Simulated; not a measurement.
# W(C5H4Me)2H2 (C12H16W): one molecule under many settings, part 2 of 2

Gaussian basis; the settings change from run to run. The steps go on from the part before.

### 4 B97M-V/def2-mTZVP

Options: relativity set to scalar.

File in.yaml:

```yaml
crystal:
  periodic: [false, false, false]
  atoms:
    - {symbol: W, position_ang: [-0.271655, -0.345317, -0.040199]}
    - {symbol: C, position_ang: [0.393752, -0.027321, 2.228967]}
    - {symbol: C, position_ang: [1.690518, 0.506953, 2.759818]}
    - {symbol: C, position_ang: [-0.774464, 0.750386, 1.907566]}
    - {symbol: C, position_ang: [-1.832848, -0.172673, 1.548522]}
    - {symbol: C, position_ang: [-1.305418, -1.519982, 1.617471]}
    - {symbol: C, position_ang: [0.064481, -1.404927, 2.040198]}
    - {symbol: H, position_ang: [2.542100, -0.137850, 2.469228]}
    - {symbol: H, position_ang: [1.656576, 0.550696, 3.869982]}
    - {symbol: H, position_ang: [1.890181, 1.528560, 2.383924]}
    - {symbol: H, position_ang: [-0.857912, 1.838229, 2.009036]}
    - {symbol: H, position_ang: [-2.870331, 0.099341, 1.325875]}
    - {symbol: H, position_ang: [-1.856503, -2.454119, 1.465763]}
    - {symbol: H, position_ang: [0.757643, -2.240613, 2.189831]}
    - {symbol: C, position_ang: [0.333652, 0.534754, -2.174432]}
    - {symbol: C, position_ang: [1.615224, 1.194046, -2.588403]}
    - {symbol: C, position_ang: [0.011668, -0.849027, -2.325529]}
    - {symbol: C, position_ang: [-1.347037, -1.076737, -1.911428]}
    - {symbol: C, position_ang: [-1.873977, 0.207109, -1.495505]}
    - {symbol: C, position_ang: [-0.826467, 1.198535, -1.639242]}
    - {symbol: H, position_ang: [1.833543, 2.079878, -1.961705]}
    - {symbol: H, position_ang: [1.545268, 1.530411, -3.645205]}
    - {symbol: H, position_ang: [2.471533, 0.497454, -2.508040]}
    - {symbol: H, position_ang: [0.702220, -1.616105, -2.694146]}
    - {symbol: H, position_ang: [-1.892691, -2.023289, -1.985620]}
    - {symbol: H, position_ang: [-2.905600, 0.407420, -1.185636]}
    - {symbol: H, position_ang: [-0.914279, 2.276734, -1.464266]}
    - {symbol: H, position_ang: [1.277612, 0.382359, 0.031497]}
    - {symbol: H, position_ang: [0.743230, -1.714907, -0.228313]}
basis:
  gaussian: {orbitals: def2-mTZVP}
hamiltonian: {xc: {name: B97M-V}, pseudopotentials: {relativity: scalar}}
scf: {omitted_lower_state_checks: [starts]}
output: {forces: true}
```

Started as:

```
> dft run in.yaml --threads 2 --pin off --events-out ev --progress --plain --max-ram 32768MiB --backend cuda --devices 0, --max-vram 18GiB
```

Log:

```text
Functional definition: B97M-V
  name "B97M-V"
  cite "Mardirossian & Head-Gordon, J. Chem. Phys. 142, 074111 (2015) doi:10.1063/1.4907719"
  cite "Becke, J. Chem. Phys. 107, 8554 (1997) doi:10.1063/1.475007"
  cite "Vydrov & Van Voorhis, J. Chem. Phys. 133, 244103 (2010) doi:10.1063/1.3521275"
  # Of w^i u^j: cxij and so on, Table III.
  parameter cx00 = 1.000
  parameter cx01 = 1.308
  parameter cx02 = 1.901
  parameter cx10 = 0.416
  parameter cx11 = 3.070
  parameter css00 = 1.000
  parameter css02 = -1.855
  parameter css10 = -5.668
  parameter css32 = -20.497
  parameter css42 = -20.364
  parameter cos00 = 1.000
  parameter cos01 = 1.573
  parameter cos03 = -6.298
  parameter cos10 = 2.535
  parameter cos32 = -6.427
  parameter b = 6.0
  parameter c = 0.01
  gx(w, u) = cx00 + cx01*u + cx02*u^2 + (cx10 + cx11*u)*w
  gss(w, u) = css00 + css02*u^2 + css10*w + (css32*w^3 + css42*w^4)*u^2
  gos(w, u) = cos00 + cos01*u + cos03*u^3 + cos10*w + cos32*w^3*u^2
  exchange = spin_sum(e_x_unif_s*gx(b97_w, b97_u_x))
  correlation = spin_sum(e_c_pw_mod_same_spin*gss(b97_w, b97_u_same))
      + integral(e_c_pw_mod_opposite_spin*gos(b97_w_opposite, b97_u_opposite)) + vv10(b, c)
these checks for a lower state are left out or cut short: starts
3254 factors; their error is unknown
mean field evaluation 1: about -14513.9226 eV, gradient 1.0e2 eV
mean field evaluation 2: about -14464.4331 eV, gradient 1.7e2 eV
mean field evaluation 4: about -14538.0875 eV, gradient 2.7e1 eV
mean field evaluation 8: about -14539.6971 eV, gradient 1.9e-1 eV
mean field evaluation 16: about -14539.5293 eV, gradient 8.9e-3 eV
mean field -14539.52924589 eV, -534.3178445395 hartree, gradient 5.3e-5 eV, S^2 0.000000; 0 other end points of the search recorded, 0 dependent functions left out
the calculation of the forces begins
reference -14539.52934141 eV, -534.3178480498 hartree; 51, 51 occupied and 261, 261 virtual orbitals, 3254 factors
Total energy: -14539.52934141 eV, -534.3178480498 hartree
Relativity: scalar
Atom 0 at    -0.271655    -0.345317    -0.040199 Å, force    -0.051256    -0.045685    -0.004342 eV/Å
Atom 1 at     0.393752    -0.027321     2.228967 Å, force    -0.432172    -0.256832     0.022749 eV/Å
Atom 2 at     1.690518     0.506953     2.759818 Å, force     0.140343     0.041807    -0.005039 eV/Å
Atom 3 at    -0.774464     0.750386     1.907566 Å, force     0.093380    -0.139874     0.068554 eV/Å
Atom 4 at    -1.832848    -0.172673     1.548522 Å, force     0.060097    -0.029842     0.089739 eV/Å
Atom 5 at    -1.305418    -1.519982     1.617471 Å, force     0.070104     0.060982     0.061554 eV/Å
Atom 6 at     0.064481    -1.404927     2.040198 Å, force    -0.087216     0.282089     0.136733 eV/Å
Atom 7 at     2.542100    -0.137850     2.469228 Å, force    -0.509201     0.388221     0.170175 eV/Å
Atom 8 at     1.656576     0.550696     3.869982 Å, force     0.017472    -0.025259    -0.644121 eV/Å
Atom 9 at     1.890181     1.528560     2.383924 Å, force    -0.120521    -0.607412     0.208527 eV/Å
Atom 10 at    -0.857912     1.838229     2.009036 Å, force     0.060292    -0.693766    -0.076540 eV/Å
Atom 11 at    -2.870331     0.099341     1.325875 Å, force     0.685389    -0.174106     0.112640 eV/Å
Atom 12 at    -1.856503    -2.454119     1.465763 Å, force     0.369840     0.616645     0.087283 eV/Å
Atom 13 at     0.757643    -2.240613     2.189831 Å, force    -0.438102     0.562733    -0.171682 eV/Å
Atom 14 at     0.333652     0.534754    -2.174432 Å, force    -0.436215    -0.246073    -0.072872 eV/Å
Atom 15 at     1.615224     1.194046    -2.588403 Å, force     0.139034     0.049953     0.027866 eV/Å
Atom 16 at     0.011668    -0.849027    -2.325529 Å, force    -0.095858     0.301089    -0.067050 eV/Å
Atom 17 at    -1.347037    -1.076737    -1.911428 Å, force     0.066522     0.084505    -0.040516 eV/Å
Atom 18 at    -1.873977     0.207109    -1.495505 Å, force     0.051890    -0.012197    -0.094839 eV/Å
Atom 19 at    -0.826467     1.198535    -1.639242 Å, force     0.102085    -0.114537    -0.111223 eV/Å
Atom 20 at     1.833543     2.079878    -1.961705 Å, force    -0.128736    -0.530950    -0.364475 eV/Å
Atom 21 at     1.545268     1.530411    -3.645205 Å, force     0.034470    -0.194589     0.605755 eV/Å
Atom 22 at     2.471533     0.497454    -2.508040 Å, force    -0.506606     0.414526    -0.039333 eV/Å
Atom 23 at     0.702220    -1.616105    -2.694146 Å, force    -0.434830     0.501622     0.309423 eV/Å
Atom 24 at    -1.892691    -2.023289    -1.985620 Å, force     0.364220     0.621395     0.064294 eV/Å
Atom 25 at    -2.905600     0.407420    -1.185636 Å, force     0.687990    -0.137503    -0.172768 eV/Å
Atom 26 at    -0.914279     2.276734    -1.464266 Å, force     0.064916    -0.692445    -0.099747 eV/Å
Atom 27 at     1.277612     0.382359     0.031497 Å, force     0.149362     0.071018     0.005751 eV/Å
Atom 28 at     0.743230    -1.714907    -0.228313 Å, force     0.083305    -0.095516    -0.006496 eV/Å
Dipole moment:    -0.192658     0.133774     0.019621 e Å
Checks for a lower state left out: starts
```

Run time: 10 s. Hardware: 1 × H100 (card shared with other runs) with 2 threads of AMD EPYC 7R13, shared host; peak host memory 1.1 GiB.

Largest force 0.734 eV/Å, dipole 1.13 D.

### 5 B97M-V/def2-TZVP

This run has charge -1, multiplicity 2, coordinates scaled by 1.25, density fitting with def2-universal-jkfit, the search for lower states set to off.

File in.yaml:

```yaml
crystal:
  periodic: [false, false, false]
  atoms:
    - {symbol: W, position_ang: [-0.339568, -0.431646, -0.050249]}
    - {symbol: C, position_ang: [0.492190, -0.034151, 2.786208]}
    - {symbol: C, position_ang: [2.113148, 0.633692, 3.449773]}
    - {symbol: C, position_ang: [-0.968081, 0.937983, 2.384457]}
    - {symbol: C, position_ang: [-2.291060, -0.215841, 1.935652]}
    - {symbol: C, position_ang: [-1.631773, -1.899978, 2.021838]}
    - {symbol: C, position_ang: [0.080602, -1.756158, 2.550247]}
    - {symbol: H, position_ang: [3.177625, -0.172312, 3.086535]}
    - {symbol: H, position_ang: [2.070720, 0.688369, 4.837478]}
    - {symbol: H, position_ang: [2.362726, 1.910700, 2.979905]}
    - {symbol: H, position_ang: [-1.072390, 2.297786, 2.511296]}
    - {symbol: H, position_ang: [-3.587914, 0.124176, 1.657344]}
    - {symbol: H, position_ang: [-2.320629, -3.067648, 1.832204]}
    - {symbol: H, position_ang: [0.947054, -2.800766, 2.737289]}
    - {symbol: C, position_ang: [0.417065, 0.668442, -2.718040]}
    - {symbol: C, position_ang: [2.019030, 1.492557, -3.235503]}
    - {symbol: C, position_ang: [0.014585, -1.061283, -2.906911]}
    - {symbol: C, position_ang: [-1.683796, -1.345921, -2.389285]}
    - {symbol: C, position_ang: [-2.342472, 0.258887, -1.869381]}
    - {symbol: C, position_ang: [-1.033084, 1.498168, -2.049053]}
    - {symbol: H, position_ang: [2.291929, 2.599847, -2.452131]}
    - {symbol: H, position_ang: [1.931585, 1.913014, -4.556506]}
    - {symbol: H, position_ang: [3.089416, 0.621818, -3.135050]}
    - {symbol: H, position_ang: [0.877775, -2.020131, -3.367682]}
    - {symbol: H, position_ang: [-2.365864, -2.529111, -2.482024]}
    - {symbol: H, position_ang: [-3.632000, 0.509275, -1.482045]}
    - {symbol: H, position_ang: [-1.142849, 2.845917, -1.830333]}
    - {symbol: H, position_ang: [1.597015, 0.477948, 0.039372]}
    - {symbol: H, position_ang: [0.929037, -2.143633, -0.285391]}
basis:
  gaussian: {orbitals: def2-TZVP, fitting: {mean_field: def2-universal-jkfit}}
total_charge: -1
magnetization: {spin_polarized: true, initial_magnetization: 1}
hamiltonian: {xc: {name: B97M-V}}
scf: {lower_state_search: off}
```

Launched as before.

Log:

```text
Functional definition: B97M-V
  name "B97M-V"
  cite "Mardirossian & Head-Gordon, J. Chem. Phys. 142, 074111 (2015) doi:10.1063/1.4907719"
  cite "Becke, J. Chem. Phys. 107, 8554 (1997) doi:10.1063/1.475007"
  cite "Vydrov & Van Voorhis, J. Chem. Phys. 133, 244103 (2010) doi:10.1063/1.3521275"
  # Of w^i u^j: cxij and so on, Table III.
  parameter cx00 = 1.000
  parameter cx01 = 1.308
  parameter cx02 = 1.901
  parameter cx10 = 0.416
  parameter cx11 = 3.070
  parameter css00 = 1.000
  parameter css02 = -1.855
  parameter css10 = -5.668
  parameter css32 = -20.497
  parameter css42 = -20.364
  parameter cos00 = 1.000
  parameter cos01 = 1.573
  parameter cos03 = -6.298
  parameter cos10 = 2.535
  parameter cos32 = -6.427
  parameter b = 6.0
  parameter c = 0.01
  gx(w, u) = cx00 + cx01*u + cx02*u^2 + (cx10 + cx11*u)*w
  gss(w, u) = css00 + css02*u^2 + css10*w + (css32*w^3 + css42*w^4)*u^2
  gos(w, u) = cos00 + cos01*u + cos03*u^3 + cos10*w + cos32*w^3*u^2
  exchange = spin_sum(e_x_unif_s*gx(b97_w, b97_u_x))
  correlation = spin_sum(e_c_pw_mod_same_spin*gss(b97_w, b97_u_same))
      + integral(e_c_pw_mod_opposite_spin*gos(b97_w_opposite, b97_u_opposite)) + vv10(b, c)
these checks for a lower state are left out or cut short: stability, starts, cluster_reference, orbital_swaps, neighbouring_geometries, increment
1415 factors; integrals over basis functions are off by at most 7.3e-1 eV
mean field evaluation 1: about -14472.4739 eV, gradient 6.3e1 eV
mean field evaluation 2: about -14093.9650 eV, gradient 2.6e2 eV
mean field evaluation 4: about -14485.0365 eV, gradient 5.2e1 eV
mean field evaluation 8: about -14499.1175 eV, gradient 3.5e0 eV
mean field evaluation 16: about -14499.2179 eV, gradient 1.4e-1 eV
mean field evaluation 32: about -14499.2185 eV, gradient 7.1e-4 eV
mean field -14499.21852717 eV, -532.8364529501 hartree, gradient 9.5e-6 eV, S^2 0.851208; 0 other end points of the search recorded, 0 dependent functions left out
reference -14499.21864469 eV, -532.8364572688 hartree; 52, 51 occupied and 456, 457 virtual orbitals, 1415 factors
Total energy: -14499.21864469 eV, -532.8364572688 hartree
Checks for a lower state left out: stability, starts, cluster_reference, orbital_swaps, neighbouring_geometries, increment
```

Run time: 9.5 s. Hardware: 1 × H100 (card shared with other runs) with 2 threads of AMD EPYC 7R13, shared host; peak host memory 1.2 GiB.

⟨S²⟩ 0.851. The spin excess of 0.10 shows a contaminated determinant.

### 6 The runs in one table

```
             level  charge  multiplicity  geometry  functions  energy (eV)   time
rPW86-PBE/def2-SVP       0             1    scaled        280   -14545.971    6 s
 PBE-QIDH/def2-SVP       0             1    shaken        280   -14496.945  6.5 s
 B97M-V/def2-mTZVP       0             1   relaxed        312   -14539.529   10 s
  B97M-V/def2-TZVP      -1             2    scaled        508   -14499.219  9.5 s
```

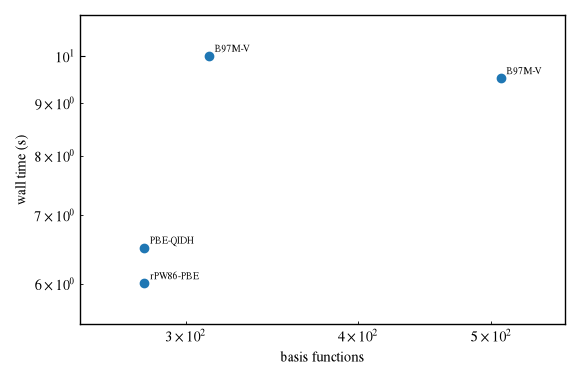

Wall time against the number of basis functions (shared host).

### 7 Summary of results

The summary covers parts 1 to 2.

| quantity | value |
| --- | --- |
| runs | 4 |
| quickest | rPW86-PBE/def2-SVP, 6 s |
| slowest | B97M-V/def2-mTZVP, 10 s |

What this shows: The runs differ in state or geometry as well as level, so their energies can't be set against each other. The times lie within a factor of two. At the PBE-D4/def2-SVP geometry and in the same state, runs without warnings or point charges leave forces up to 0.73 eV/Å (B97M-V/def2-mTZVP), against 3.2 eV/Å where the atoms were moved.
